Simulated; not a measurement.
## Al_N in AlN (P6_3mc), charge 0

How does the lattice of AlN (P6_3mc) respond to Al_N at charge 0, and which states lie at the filling edge? The model is a cell of 72 host atoms with 1 N taken out and 1 Al put in.

Main program and level: unnamed code; plane-wave PAW DFT, r2SCAN; relaxation and single points of a defect supercell.

### 1. The structure

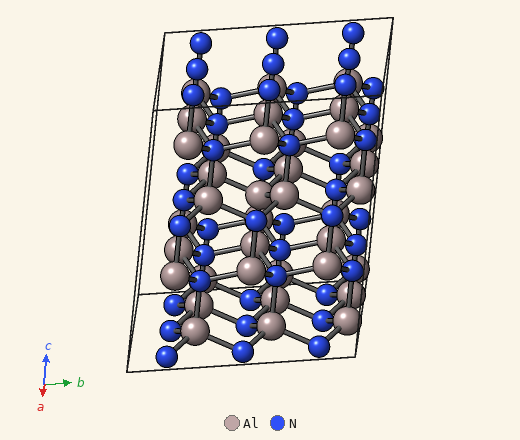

The starting structure, seen slightly off an axis (aluminium light grey, nitrogen blue). Some periodic images of atoms are drawn too.

The cell holds 72 atoms: 37 Al and 35 N. Its edges and angles: a = 9.320 Å, b = 9.320 Å, c = 9.956 Å, α = 90.0°, β = 90.0°, γ = 120.0°. It derives from AlN (space group P6_3mc). Nearest the centre at fractional (0.556, 0.444, 0.440): Al35 at 0.00 Å, Al26 at 1.89 Å, Al58 at 1.89 Å, Al34 at 1.89 Å, Al33 at 1.90 Å, N28 at 3.07 Å, N32 at 3.07 Å, N60 at 3.07 Å.

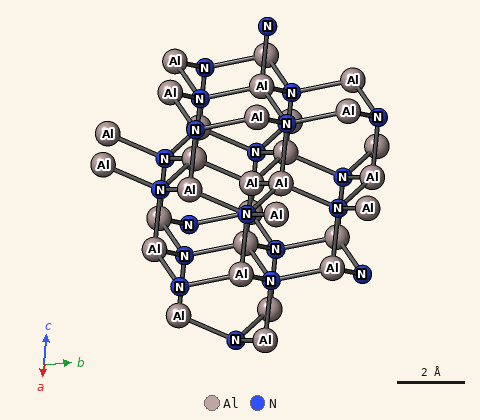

The atoms within 5 Å of the centre.

Coordinates:

```xyz
72
Lattice="9.3196 0.0000 0.0000 -4.6598 8.0710 0.0000 0.0000 0.0000 9.9565" Properties=species:S:1:pos:R:3 pbc="T T T"
Al    1.5533    0.8968    2.4852
Al    0.0000    1.7936    4.9743
N     1.5533    0.8968    4.3848
N     0.0000    1.7936    1.8957
Al    1.5533    0.8968    7.4634
Al    0.0000    1.7936    9.9525
N     1.5533    0.8968    9.3631
N     0.0000    1.7936    6.8739
Al    0.0000    3.5871    2.4852
Al   -1.5533    4.4839    4.9743
N     0.0000    3.5871    4.3848
N    -1.5533    4.4839    1.8957
Al    0.0000    3.5871    7.4634
Al   -1.5533    4.4839    9.9525
N     0.0000    3.5871    9.3631
N    -1.5533    4.4839    6.8739
Al   -1.5533    6.2774    2.4852
Al   -3.1065    7.1742    4.9743
N    -1.5533    6.2774    4.3848
N    -3.1065    7.1742    1.8957
Al   -1.5533    6.2774    7.4634
Al   -3.1065    7.1742    9.9525
N    -1.5533    6.2774    9.3631
N    -3.1065    7.1742    6.8739
Al    4.6598    0.8968    2.4852
Al    3.1065    1.7936    4.9743
N     4.6598    0.8968    4.3848
N     3.1065    1.7936    1.8957
Al    4.6598    0.8968    7.4634
Al    3.1065    1.7936    9.9525
N     4.6598    0.8968    9.3631
N     3.1065    1.7936    6.8739
Al    3.1065    3.5871    2.4852
Al    1.5533    4.4839    4.9743
Al    3.1065    3.5871    4.3848
N     1.5533    4.4839    1.8957
Al    3.1065    3.5871    7.4634
Al    1.5533    4.4839    9.9525
N     3.1065    3.5871    9.3631
N     1.5533    4.4839    6.8739
Al    1.5533    6.2774    2.4852
Al    0.0000    7.1742    4.9743
N     1.5533    6.2774    4.3848
N     0.0000    7.1742    1.8957
Al    1.5533    6.2774    7.4634
Al    0.0000    7.1742    9.9525
N     1.5533    6.2774    9.3631
N     0.0000    7.1742    6.8739
Al    7.7663    0.8968    2.4852
Al    6.2130    1.7936    4.9743
N     7.7663    0.8968    4.3848
N     6.2130    1.7936    1.8957
Al    7.7663    0.8968    7.4634
Al    6.2130    1.7936    9.9525
N     7.7663    0.8968    9.3631
N     6.2130    1.7936    6.8739
Al    6.2130    3.5871    2.4852
Al    4.6598    4.4839    4.9743
N     6.2130    3.5871    4.3848
N     4.6598    4.4839    1.8957
Al    6.2130    3.5871    7.4634
Al    4.6598    4.4839    9.9525
N     6.2130    3.5871    9.3631
N     4.6598    4.4839    6.8739
Al    4.6598    6.2774    2.4852
Al    3.1065    7.1742    4.9743
N     4.6598    6.2774    4.3848
N     3.1065    7.1742    1.8957
Al    4.6598    6.2774    7.4634
Al    3.1065    7.1742    9.9525
N     4.6598    6.2774    9.3631
N     3.1065    7.1742    6.8739
```

The host's dielectric constants go in as inputs: (4.49, 4.49, 4.72) for the electrons alone, (8.15, 8.15, 9.65) with the ions, computed on the host (DFPT, PBEsol, on the r2SCAN cell), and a cell off the functional's own equilibrium shifts the ionic part.

The cell's shortest repeat is 9.3 Å.

Spin is on, and the cell's moment is fixed at 2 μB.

### 2. Relaxing the atoms, r2SCAN

Each atom starts 0.05 Å or so off its site in a random direction: a symmetric start keeps its symmetry, and would miss off-centre moves and Jahn–Teller distortions. Forces are taken at one point at (¼, ¼, ¼). The moment is locked at 2 μB to get this spin state; other moments, where tried, are runs of their own.

q0_M2.relax/input.yaml reads:

```yaml
crystal:
  lattice:
    - [3.10652185, 3.0e-08, 0.0]
    - [-1.55326095, 2.69032682, 0.0]
    - [0.0, 0.0, 4.97823886]
  atoms:
    - { symbol: Al, position: [0.66666667, 0.33333333, 0.49920333] }
    - { symbol: Al, position: [0.33333333, 0.66666667, 0.99920333] }
    - { symbol: "N", position: [0.66666667, 0.33333333, 0.88079667] }
    - { symbol: "N", position: [0.33333333, 0.66666667, 0.38079667] }
  supercell: [3, 3, 2]
  defects: [{ substitution: { at: 34, symbol: Al } }]
basis:
  ecutwfc: 500
  xc_grid: 2
hamiltonian:
  xc: r2scan
  pseudopotentials: { kind: paw, paw: { folder: soft_1 } }
kpoints:
  mp_grid: { grid: [1, 1, 1], shift: [0.25, 0.25, 0.25] }
magnetization:
  spin_polarized: true
  initial_magnetization: 2
  spin_locking: { lock_magnetization: hard }
scf:
  occupations: { method: fixed }
  max_iter: 80
output:
  forces: true
  charged_corrections: { epsilon: [4.49, 4.49, 4.72], static_epsilon: [8.15, 8.15, 9.65] }
relax:
  f_tol: 0.02
  max_steps: 80
  random_displacement: { amplitude: 0.05, seed: 273 }
checkpoint:
  write: "../q0_M2.relax.run"
  compress: false
  write_wavefunctions: true
  write_every: 100000
```

On the command line:

```bash
$ dft run input.yaml --threads 4 --pin off --max-ram 7536MiB --backend cpu --events-out ev --progress --plain --runs-dir out
```

Numbers of over 12 decimals in the logs are rounded to 6 here.

The program printed:

```text
[... repeated set-up lines and file paths are left out, and long positions are rounded to six places ...]
Warning: This run holds its total moment fixed (magnetization.spin_locking.lock_magnetization: hard) and mixes its density by anderson or broyden (scf.mixing.algorithm, typed or taken by auto). [...]
Engine: dft, aarch64-unknown-linux-gnu
Pseudopotentials: kind: paw
Pseudopotential: Al, paw, valence charge 3, recommended cutoff 500 eV (meta_gga), soft_1/Al.paw
Pseudopotential: N, paw, valence charge 5, recommended cutoff 500 eV (meta_gga), soft_1/N.paw
Functional definition: r2SCAN
  parameter k0 = 0.174
  parameter k1 = 0.065
  parameter a1 = 4.9479
  exchange = r2scan_x(k0 = k0, k1 = k1, a1 = a1)
  correlation = r2scan_c
Crystal: 72 atoms, lattice volume = 748.907 Å³
Basis set: ecut = 500 eV, 18913 PW (Γ), exchange–correlation on 144×144×150 points (8 copies of the dense FFT grid, shifted against one another)
Bands: 216, of which v1, the nominal top of the filled ones, is band 143 counted from 1 (142 counted from 0)
Symmetry: 1 space group operations
k-points: 1
Non-local potential: Al, projectors of the file, l = 0: 2, l = 1: 2, l = 2: 1
Non-local potential: N, projectors of the file, l = 0: 2, l = 1: 2, l = 2: 1
PAW form: soft (Blöchl's): semilocal exchange-correlation on the pseudo side does not see the compensation charge
PAW frozen core: Al, regenerated for the run's functional (the file was generated under x = pbe(κ = 0.804, μ = 0.219515), c = pbe(β = 0.066725))
PAW frozen core: N, regenerated for the run's functional (the file was generated under x = pbe(κ = 0.804, μ = 0.219515), c = pbe(β = 0.066725))
PAW one-centre angular grid: Al, 302 points (default); XC on 160 Gauss nodes
PAW one-centre angular grid: N, 302 points (default); XC on 160 Gauss nodes
Initial density: superposition of atomic densities (chi_scale 0.1, normalization cell, long waves kept (reshape's long-wave potential 0.35 eV rms))
Starting moments: Σ|m| = 2 μB on 72 of 72 sites
Initial wavefunctions: pseudopotential atomic-orbital guess
Functional: x = r2scan, c = r2scan; τ floored in thin density (d = 2e-4 eV/Å³)
SCF iter   1: F=—  HF=-33594.402211 eV  |F-HF|=—  |Δ(HF+E_count)|=         —  Δρ=6.55e-2 (↑6.55e-2 ↓6.49e-2)  dr2=1.60e2  dr2_τ=4.56e0  dr2_m=2.23e-1  M=2.000 μB ∫|m|=2.012 μB  β_m=1.20  ethr=3.10e-3  ⟨swp⟩=5.0  Hψ=1424  notcnv=0  defer=140
preconditioner: auto → Resta (q_TF=auto, 2.324 Å⁻¹)  ε∞=3.4  [insulator: Δε(μ)=0.210 eV  Ē_g=14.889 eV  n_scr=144 (ndim 8)  ℏωp=22.9 eV  f_vac=0.000  ε∞_Penn≈3.4]
spin=Collinear: Resta preconditioning applied to the charge; magnetization (m = ρ↑ − ρ↓) channel mixes plain (no charge-response kernel on spin).
SCF iter   2: F=—  HF=-33563.687167 eV  |F-HF|=—  |Δ(HF+E_count)|=    3.07e1  Δρ=3.44e-2 (↑3.44e-2 ↓3.43e-2)  dr2=4.60e1  dr2_τ=3.44e-1  dr2_m=7.47e-3  M=2.000 μB ∫|m|=2.252 μB  β_m=1.20  ethr=3.10e-3  ⟨swp⟩=3.0  Hψ=746  notcnv=0  defer=142  κ⁻¹=1.0e0(r=1)
SCF iter   3: F=—  HF=-33558.804302 eV  |F-HF|=—  |Δ(HF+E_count)|=    4.88e0  Δρ=1.73e-2 (↑1.73e-2 ↓1.73e-2)  dr2=6.34e0  dr2_τ=5.76e-2  dr2_m=2.58e-3  M=2.000 μB ∫|m|=2.370 μB  β_m=1.20  ethr=3.10e-3  ⟨swp⟩=3.0  Hψ=821  notcnv=0  defer=140  κ⁻¹=6.4e-2(r=2)
SCF iter   4: F=—  HF=-33559.293996 eV  |F-HF|=—  |Δ(HF+E_count)|=   4.90e-1  Δρ=1.13e-2 (↑1.13e-2 ↓1.12e-2)  dr2=2.02e0  dr2_τ=2.77e-2  dr2_m=9.48e-4  M=2.000 μB ∫|m|=2.301 μB  β_m=1.20  ethr=2.22e-3  ⟨swp⟩=2.0  Hψ=460  notcnv=0  defer=139  κ⁻¹=8.4e-3(r=3)
SCF iter   5: F=—  HF=-33559.429304 eV  |F-HF|=—  |Δ(HF+E_count)|=   1.35e-1  Δρ=1.89e-3 (↑1.84e-3 ↓1.89e-3)  dr2=1.00e-1  dr2_τ=1.06e-3  dr2_m=7.56e-4  M=2.000 μB ∫|m|=2.215 μB  β_m=1.20  ethr=7.05e-4  ⟨swp⟩=2.5  Hψ=518  notcnv=0  defer=142  κ⁻¹=2.2e-4(r=4)
SCF iter   6: F=—  HF=-33559.434763 eV  |F-HF|=—  |Δ(HF+E_count)|=   5.46e-3  Δρ=7.76e-4 (↑7.52e-4 ↓7.76e-4)  dr2=1.35e-2  dr2_τ=1.53e-4  dr2_m=5.44e-4  M=2.000 μB ∫|m|=2.238 μB  β_m=1.20  ethr=3.50e-5  ⟨swp⟩=2.5  Hψ=670  notcnv=0  defer=142  κ⁻¹=1.2e-4(r=5)
SCF iter   7: F=—  HF=-33559.437819 eV  |F-HF|=—  |Δ(HF+E_count)|=   3.06e-3  Δρ=3.66e-4 (↑3.49e-4 ↓3.66e-4)  dr2=1.95e-3  dr2_τ=2.92e-5  dr2_m=2.86e-5  M=2.000 μB ∫|m|=2.235 μB  β_m=1.20  ethr=4.71e-6  ⟨swp⟩=3.0  Hψ=519  notcnv=0  defer=142  κ⁻¹=1.1e-5(r=6)
SCF iter   8: F=—  HF=-33559.437778 eV  |F-HF|=—  |Δ(HF+E_count)|=   4.12e-5  Δρ=2.02e-4 (↑2.02e-4 ↓1.97e-4)  dr2=7.06e-4  dr2_τ=1.14e-5  dr2_m=3.82e-6  M=2.000 μB ∫|m|=2.227 μB  β_m=1.20  ethr=6.83e-7  ⟨swp⟩=2.0  Hψ=652  notcnv=0  defer=142  κ⁻¹=3.7e-6(r=7)
SCF iter   9: F=—  HF=-33559.437986 eV  |F-HF|=—  |Δ(HF+E_count)|=   2.07e-4  Δρ=5.69e-5 (↑5.69e-5 ↓5.60e-5)  dr2=7.62e-5  dr2_τ=8.93e-7  dr2_m=2.14e-6  M=2.000 μB ∫|m|=2.226 μB  β_m=1.20  ethr=2.47e-7  ⟨swp⟩=2.0  Hψ=512  notcnv=0  defer=142  κ⁻¹=6.4e-7(r=8)
SCF iter  10: F=—  HF=-33559.438006 eV  |F-HF|=—  |Δ(HF+E_count)|=   2.01e-5  Δρ=2.62e-5 (↑2.61e-5 ↓2.62e-5)  dr2=1.82e-5  dr2_τ=1.79e-7  dr2_m=1.13e-7  M=2.000 μB ∫|m|=2.228 μB  β_m=1.20  ethr=2.66e-8  ⟨swp⟩=2.0  Hψ=512  notcnv=0  defer=142  κ⁻¹=3.2e-7(r=8)
SCF iter  11: F=-33559.438002 eV  HF=-33559.438003 eV  |F-HF|=1.08e-6  |Δ(HF+E_count)|=   2.73e-6  Δρ=1.34e-5 (↑1.34e-5 ↓1.25e-5)  dr2=3.29e-6  dr2_τ=5.38e-8  dr2_m=6.89e-8  M=2.000 μB ∫|m|=2.228 μB  ethr=3.50e-9  ⟨swp⟩=3.0  Hψ=942  notcnv=0
SCF 1 converged in 11 iterations: F = -33559.438002 eV  dr2 = 3.29e-6
  greatest PAW one-centre occupation: 0.804 electrons in one spin orbital (limit 2), on the N atom at site 63 (counted from 0), in its partial waves of l = 0
relax step   1: F+E_penalty+E_count = -33559.43800187 eV  Δ(F+E_penalty+E_count) = +0.000e0 eV  max|allowed force component| = 1.217e1 eV/Å  Δτ_max = 0.0000 Å  (11 SCF iters, dr2 threshold 1.00e-5 eV, accepted)
[... the SCF cycles and remarks between the steps are left out from here to the last step ...]
relax step   2: F+E_penalty+E_count = -33566.48857808 eV  Δ(F+E_penalty+E_count) = -7.051e0 eV  max|allowed force component| = 5.099e0 eV/Å  Δτ_max = 0.1944 Å  (7 SCF iters, dr2 threshold 1.00e-4 eV, accepted)
relax step   3: F+E_penalty+E_count = -33569.17078058 eV  Δ(F+E_penalty+E_count) = -2.682e0 eV  max|allowed force component| = 1.096e0 eV/Å  Δτ_max = 0.1979 Å  (8 SCF iters, dr2 threshold 1.00e-4 eV, accepted)
relax step   4: F+E_penalty+E_count = -33569.55453494 eV  Δ(F+E_penalty+E_count) = -3.838e-1 eV  max|allowed force component| = 4.480e-1 eV/Å  Δτ_max = 0.2000 Å  (9 SCF iters, dr2 threshold 7.51e-5 eV, accepted)
[...]
relax step  14: F+E_penalty+E_count = -33569.63894640 eV  Δ(F+E_penalty+E_count) = -1.277e-3 eV  max|allowed force component| = 4.518e-2 eV/Å  Δτ_max = 0.0334 Å  (11 SCF iters, accepted)
relax step  15: F+E_penalty+E_count = -33569.63947282 eV  Δ(F+E_penalty+E_count) = -5.264e-4 eV  max|allowed force component| = 2.132e-2 eV/Å  Δτ_max = 0.0117 Å  (8 SCF iters, accepted)
SCF iter   1: F=—  HF=-33569.640109 eV  |F-HF|=—  |Δ(HF+E_count)|=         —  Δρ=1.97e-4 (↑1.58e-4 ↓1.97e-4)  dr2=9.31e-4  dr2_τ=6.95e-4  dr2_m=2.18e-5  M=2.000 μB ∫|m|=2.210 μB  β_m=1.20  ethr=2.37e-6  ⟨swp⟩=5.0  Hψ=840  notcnv=0  defer=142
SCF iter   2: F=—  HF=-33569.640228 eV  |F-HF|=—  |Δ(HF+E_count)|=   1.19e-4  Δρ=1.58e-4 (↑1.21e-4 ↓1.58e-4)  dr2=6.22e-4  dr2_τ=1.64e-6  dr2_m=7.37e-6  M=2.000 μB ∫|m|=2.210 μB  β_m=1.20  ethr=3.25e-7  ⟨swp⟩=2.0  Hψ=664  notcnv=0  defer=142  κ⁻¹=1.0e0(r=1)
SCF iter   3: F=—  HF=-33569.640287 eV  |F-HF|=—  |Δ(HF+E_count)|=   5.89e-5  Δρ=1.02e-4 (↑8.05e-5 ↓1.02e-4)  dr2=2.93e-4  dr2_τ=6.44e-7  dr2_m=1.62e-6  M=2.000 μB ∫|m|=2.209 μB  β_m=1.20  ethr=2.18e-7  ⟨swp⟩=2.0  Hψ=516  notcnv=0  defer=134  κ⁻¹=1.4e-1(r=2)
SCF iter   4: F=—  HF=-33569.640290 eV  |F-HF|=—  |Δ(HF+E_count)|=   3.59e-6  Δρ=4.89e-5 (↑4.89e-5 ↓4.63e-5)  dr2=9.30e-5  dr2_τ=1.48e-7  dr2_m=9.55e-8  M=2.000 μB ∫|m|=2.209 μB  β_m=1.20  ethr=1.03e-7  ⟨swp⟩=2.5  Hψ=520  notcnv=0  defer=134  κ⁻¹=1.5e-2(r=3)
SCF iter   5: F=—  HF=-33569.639780 eV  |F-HF|=—  |Δ(HF+E_count)|=   5.10e-4  Δρ=1.20e-5 (↑1.20e-5 ↓1.17e-5)  dr2=3.82e-6  dr2_τ=3.33e-8  dr2_m=1.52e-7  M=2.000 μB ∫|m|=2.209 μB  β_m=1.20  ethr=3.25e-8  ⟨swp⟩=2.0  Hψ=514  notcnv=0  defer=134  κ⁻¹=1.1e-3(r=4)
SCF iter   6: F=—  HF=-33569.639781 eV  |F-HF|=—  |Δ(HF+E_count)|=   1.36e-6  Δρ=5.57e-6 (↑5.14e-6 ↓5.57e-6)  dr2=7.45e-7  dr2_τ=5.30e-9  dr2_m=2.84e-8  M=2.000 μB ∫|m|=2.209 μB  β_m=1.20  ethr=1.34e-9  ⟨swp⟩=3.0  Hψ=577  notcnv=0  defer=134  κ⁻¹=6.3e-4(r=5)
SCF iter   7: F=—  HF=-33569.639782 eV  |F-HF|=—  |Δ(HF+E_count)|=   2.99e-7  Δρ=3.12e-6 (↑3.05e-6 ↓3.12e-6)  dr2=2.81e-7  dr2_τ=1.27e-9  dr2_m=1.46e-9  M=2.000 μB ∫|m|=2.209 μB  β_m=1.20  ethr=2.60e-10  ⟨swp⟩=2.5  Hψ=515  notcnv=0  defer=134  κ⁻¹=7.8e-5(r=6)
SCF iter   8: F=-33569.639782 eV  HF=-33569.639782 eV  |F-HF|=2.24e-8  |Δ(HF+E_count)|=   1.22e-7  Δρ=1.19e-6 (↑1.19e-6 ↓1.17e-6)  dr2=3.27e-8  dr2_τ=2.70e-10  dr2_m=7.65e-10  M=2.000 μB ∫|m|=2.209 μB  ethr=3.50e-11  ⟨swp⟩=2.0  Hψ=1240  notcnv=0
SCF 16 converged in 8 iterations: F = -33569.639782 eV  dr2 = 3.27e-8
relax step  16: F+E_penalty+E_count = -33569.63978193 eV  Δ(F+E_penalty+E_count) = -3.091e-4 eV  max|allowed force component| = 1.348e-2 eV/Å  Δτ_max = 0.0060 Å  (8 SCF iters, accepted)
NSCF: frozen V_eff on 1 k-points
the band table was solved once a step of the walk had ended and its energy, with any forces and stress, was formed, with the checks that follow a solve (2372 applications of the Hamiltonian). They found nothing against the state; [...]
iter 1 solved again at ethr=1.15e-11 eV; its pass at ethr=3.10e-3 eV (dr2=3.28e-8 eV) is discarded
SCF iter   1: F=—  HF=-33569.639782 eV  |F-HF|=—  |Δ(HF+E_count)|=         —  Δρ=1.19e-6 (↑1.19e-6 ↓1.17e-6)  dr2=3.27e-8  dr2_τ=2.70e-10  dr2_m=7.63e-10  M=2.000 μB ∫|m|=2.209 μB  β_m=1.20  ethr=1.15e-11  ⟨swp⟩=1.0  Hψ=1204  notcnv=0
SCF iter   2: F=-33569.639782 eV  HF=-33569.639782 eV  |F-HF|=1.40e-8  |Δ(HF+E_count)|=   1.39e-8  Δρ=8.64e-7 (↑8.64e-7 ↓8.58e-7)  dr2=1.85e-8  dr2_τ=9.14e-11  dr2_m=6.35e-11  M=2.000 μB ∫|m|=2.209 μB  ethr=1.14e-11  ⟨swp⟩=3.0  Hψ=837  notcnv=0
SCF 17 converged in 2 iterations: F = -33569.639782 eV  dr2 = 1.85e-8
NSCF: frozen V_eff on 1 k-points
the band table was solved once a step of the walk had ended and its energy, with any forces and stress, was formed, with the checks that follow a solve (1554 applications of the Hamiltonian). They found nothing against the state; [...]
SCF converged after 2 iterations
Stability not checked: this state was not tested for a lower state beside it, because the mixer in use, unlike msr1, does not test its closes by its own steps (another_mixer; see scf.mixing.algorithm and scf.lower_state_search)
Magnetization: 2.0000 μB (144.0000 up, 142.0000 down)
Absolute magnetization: 2.2223 μB (∫|ρ↑−ρ↓|, with the PAW one-centre terms)
Spin contamination: 0.0215 ħ² per cell (⟨S²⟩ above its minimum at these occupations)
Per-site moments (μB) at R_I (Å): [(-0.00026185, 0.774938), (-0.000320813, 0.778961), (0.031585, 0.764580), [... 69 left out ...]
Free energy (F): -33569.639782 eV
Harris-Foulkes:  -33569.639782 eV  (|F-HF|=1.40e-8)
Internal energy: -33569.639782 eV  (E = F + TS)
E sigma→0 (E₀):  -33569.639782 eV
Fermi energy:    9.767622 (↑ 9.606563, ↓ 9.767622) eV
--- Per-component energies (eV) ---
  E_band       = 446.258603
  E_kinetic    = 5595.932534
  E_local      = -7584.040341  (includes V_loc(G=0)·N_el)
  E_nonlocal   = 1555.347359
  E_hartree    = 2864.771760
  E_xc         = -3449.660354
  E_vxc        = -4201.143413  (∫ρ·V_xc dr)
  E_paw        = -22128.699257  (= ΣΔE_a)
  E_vpaw       = -872.456177  (= ΣTr[D̂ρ^β])
  E_aug_tail   = 0.000273  (compensation charges beyond the density's cutoff)
  E_vtau       = 223.074987  (kinetic-family band-sum trace: ∫τ·v_τ [+ j·A + Jᵃ·Aᵃ] dr)
  E_ewald      = -10420.032989
  E_core_change = -3.258768  (= ΣΔE_core)
  E_smearing   = -0.000000  (= −TS)
  E_closure    = -0.000000  (closes the sum)
  Σ components = -33569.639782   (vs F -33569.639782, Δ=0.00e0)
--- Forces (eV/Å), atoms counted from 1 ---
  atom   1  Al     0.00041267     0.00109989     0.00183578
  atom   2  Al    -0.00361731    -0.00088124     0.00494884
  [... 23 atoms left out ...]
  atom  26  Al    -0.00373341    -0.00219137    -0.00236489
  [... 1 atom left out ...]
  atom  28  N     -0.00188746     0.00452480     0.00615650
  [... 3 atoms left out ...]
  atom  32  N     -0.00303278     0.00132539    -0.00168504
  atom  33  Al     0.00199673    -0.00872767    -0.00489843
  atom  34  Al    -0.00541446     0.00671506     0.00445460
  atom  35  Al    -0.00228882     0.00398418    -0.00812286
  [... 4 atoms left out ...]
  atom  40  N     -0.00141496    -0.00107182    -0.00210859
  [... 17 atoms left out ...]
  atom  58  Al     0.00716662     0.00972167     0.00268375
  [... 1 atom left out ...]
  atom  60  N     -0.00337612     0.00100450     0.01476621
  [... 3 atoms left out ...]
  atom  64  N      0.00196293     0.00102909     0.00173858
  [... 8 atoms left out ...]
  max |Σ_I F_I| component: 9.21e-2 eV/Å
--- Band table (eV) ---
  k-point 0 ↑: bands = ["-8.7737", "-8.4785", "-8.4367", "-8.2766", [... 208 left out ...] "17.9627", "18.0209", "18.1086", "18.2914"]
  k-point 0 ↓: bands = ["-8.7572", "-8.4595", "-8.4209", "-8.2553", [... 208 left out ...] "18.0230", "18.0974", "18.2081", "18.3953"]
--- Relaxed structure (16 steps of the walk, 14 accepted, 0 SCFs on fresh bases) ---
  F+E_penalty+E_count = -33569.63978193 eV   max|allowed force component| = 1.348e-2 eV/Å
  atoms:
    - { symbol: Al, position: [0.226094, 0.113269, 0.249259] }
    - { symbol: Al, position: [0.112309, 0.222973, 0.499569] }
    [... 23 atoms left out ...]
    - { symbol: Al, position: [0.428522, 0.190663, 0.520276] }
    [... 1 atom left out ...]
    - { symbol: N, position: [0.438078, 0.209517, 0.171866] }
    [... 3 atoms left out ...]
    - { symbol: N, position: [0.439588, 0.212471, 0.706205] }
    - { symbol: Al, position: [0.555286, 0.444478, 0.184949] }
    - { symbol: Al, position: [0.429072, 0.571418, 0.520054] }
    - { symbol: Al, position: [0.555486, 0.444271, 0.413819] }
    [... 4 atoms left out ...]
    - { symbol: N, position: [0.439674, 0.560544, 0.706078] }
    [... 17 atoms left out ...]
    - { symbol: Al, position: [0.808991, 0.571582, 0.520375] }
    [... 1 atom left out ...]
    - { symbol: N, position: [0.790267, 0.561934, 0.172118] }
    [... 3 atoms left out ...]
    - { symbol: N, position: [0.787962, 0.560843, 0.706366] }
    [... 8 atoms left out ...]
```

Elapsed: 7.6 min, on 4 threads of Arm Neoverse V1, shared host; peak memory 2.6 GiB; 30 min of CPU time.

(Part 1 of 2 ends here.)

[Logs are printed without paths, hosts, clocks, repeated set-up lines and the standing remarks that a program may print on its own settings, such as how far it seeks lower states.]

[Hosts, paths, dates, database ids (printed as entryN), source tags and the programs' standing remarks are cut or masked in the printed files.]

[A defect's name tells the site on which it was built; relaxed atoms can leave that site.]

[For some hosts the program warned that the k-mesh of the response run may be too coarse for force constants and the static dielectric constant; such warnings are not shown here.]
